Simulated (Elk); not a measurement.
```
Ir Ru
1.0
     2.72491    0.00000    0.00000
    -1.36246    2.35984    0.00000
     0.00000    0.00000    4.33070
Ir Ru
1 1
Direct
  0.00000 0.00000 0.50000
  0.66667 0.33333 0.00000
```

Space group P-6m2; a structure from a database of computed crystals, not necessarily the ambient phase.

Theory: Kohn-Sham DFT of a periodic cell, PBE, APW+lo converged in Elk.

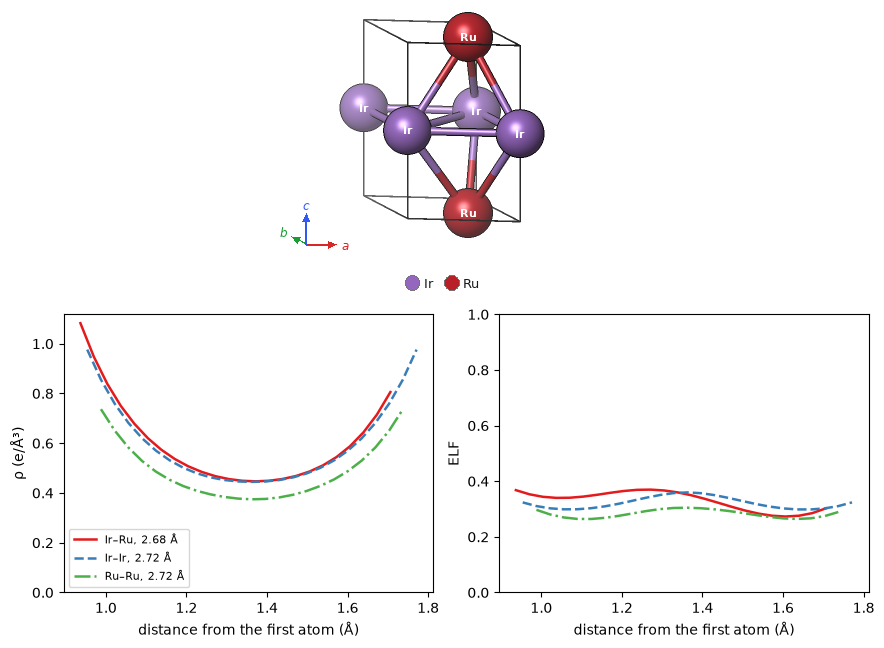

IrRu. Total electron density and ELF along straight lines between neighbouring atoms. The curves leave out the atomic cores. The structure is drawn too.

Q: What can be read from the curves?

A: Ir–Ru (2.68 Å): ρ at the midpoint is about 0.45 e/Å³; the ELF is about 0.35 at the midpoint (no shared electron pair shows on this line).
Ir–Ir (2.72 Å): ρ is about 0.44 e/Å³ halfway; the ELF is about 0.35 at the midpoint; no localised pair shows between them.
Ru–Ru (2.72 Å): ρ at the midpoint is about 0.37 e/Å³; the ELF is about 0.30 at the midpoint; no shared electron pair shows on this line.

Cost: the PBE single point behind this (2 atoms in its input) took 4.1 min of wall time on 4 threads of Arm Neoverse N1. The command was `OMP_NUM_THREADS=4 elk`. The host was shared with other jobs.
